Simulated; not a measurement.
# Single-point calculation of CH₄BLiSi

System: CH₄BLiSi.
Method: RKS wB97M-V/def2-TZVPP.

The geometry comes from this level: PBE0-D4/def2-TZVP.

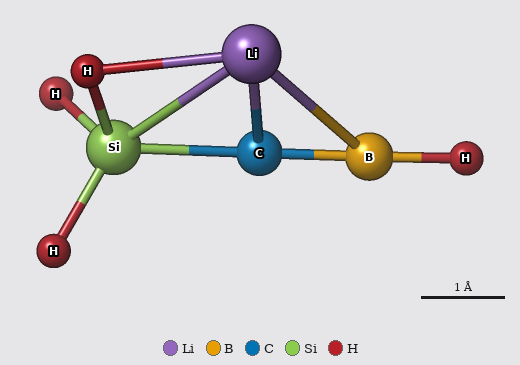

Figure 1. The structure (ball-and-stick view, seen at a tilt). Sticks mark near contacts.

Input:
```yaml
crystal:
  periodic: [false, false, false]
  atoms:
    - {symbol: Li, position_ang: [-1.597104, -0.077384, 1.828370]}
    - {symbol: B, position_ang: [-1.142642, 2.043212, 0.636511]}
    - {symbol: C, position_ang: [-0.632777, 0.836953, 0.374796]}
    - {symbol: Si, position_ang: [0.037452, -0.769136, 0.035298]}
    - {symbol: H, position_ang: [-1.606685, 3.096994, 0.887909]}
    - {symbol: H, position_ang: [-0.334242, -1.411699, -1.255370]}
    - {symbol: H, position_ang: [1.498969, -0.963563, 0.242658]}
    - {symbol: H, position_ang: [-0.608334, -1.683867, 1.099367]}
basis:
  gaussian: {orbitals: def2-TZVPP}
hamiltonian: {xc: {name: wB97M-V}}
```

Hardware: 2 threads of Arm Neoverse V1, 23 GiB of memory available, shared host.

Launched with:
```bash
dft run in.yaml --threads 2 --pin off --events-out ev --progress --plain --max-ram 4352MiB
```

Log:
```
Functional definition: wB97M-V
  name "wB97M-V"
  cite "Mardirossian & Head-Gordon, J. Chem. Phys. 144, 214110 (2016) doi:10.1063/1.4952647"
  cite "Becke, J. Chem. Phys. 107, 8554 (1997) doi:10.1063/1.475007"
  cite "Vydrov & Van Voorhis, J. Chem. Phys. 133, 244103 (2010) doi:10.1063/1.3521275"
  # Of w^i u^j: cxij and so on, Table III.
  parameter omega = 0.3/bohr
  parameter cx = 0.15
  parameter cx01 = 1.007
  parameter cx10 = 0.259
  parameter css00 = 0.443
  parameter css04 = -1.437
  parameter css10 = -4.535
  parameter css20 = -3.390
  parameter css43 = 4.278
  parameter cos00 = 1.000
  parameter cos10 = 1.358
  parameter cos20 = 2.924
  parameter cos21 = -8.812
  parameter cos60 = -1.390
  parameter cos61 = 9.142
  parameter b = 6.0
  parameter c = 0.01
  gx(w, u) = 1 - cx + cx01*u + cx10*w
  gss(w, u) = css00 + css04*u^4 + css10*w + css20*w^2 + css43*w^4*u^3
  gos(w, u) = cos00 + cos10*w + (cos20 + cos21*u)*w^2 + (cos60 + cos61*u)*w^6
  exchange = spin_sum(e_x_unif_sr(omega)*gx(b97_w, b97_u_x)) + cx*exact_x_sr(omega) + exact_x_lr(omega)
  correlation = spin_sum(e_c_pw_mod_same_spin*gss(b97_w, b97_u_same))
      + integral(e_c_pw_mod_opposite_spin*gos(b97_w_opposite, b97_u_opposite)) + vv10(b, c)
1021 factors; their error is unknown
284 factors; integrals over basis functions are off by at most 2.4e-5 eV
mean field evaluation 1: about -9850.7218 eV, gradient 5.8e1 eV
mean field evaluation 2: about -9848.4661 eV, gradient 6.0e1 eV
mean field evaluation 4: about -9858.7563 eV, gradient 3.0e0 eV
mean field evaluation 8: about -9858.7894 eV, gradient 9.3e-2 eV
mean field evaluation 16: about -9858.7913 eV, gradient 3.4e-4 eV
mean field -9858.79131011 eV, -362.3038981178 hartree, gradient 9.6e-6 eV, S^2 0.000000; 0 other end points of the search recorded, 0 dependent functions left out
reference -9858.79136901 eV, -362.3039002823 hartree; 16, 16 occupied and 163, 163 virtual orbitals, 1021 factors
Total energy: -9858.79136901 eV, -362.3039002823 hartree
```

Summary:

| quantity | value |
| --- | --- |
| outcome | converged |
| total energy | −9858.7914 eV |
| SCF solution under orbital rotations | stable |
| wall time | 11 s (CPU time 21 s) |
| peak memory | 0.47 GiB |
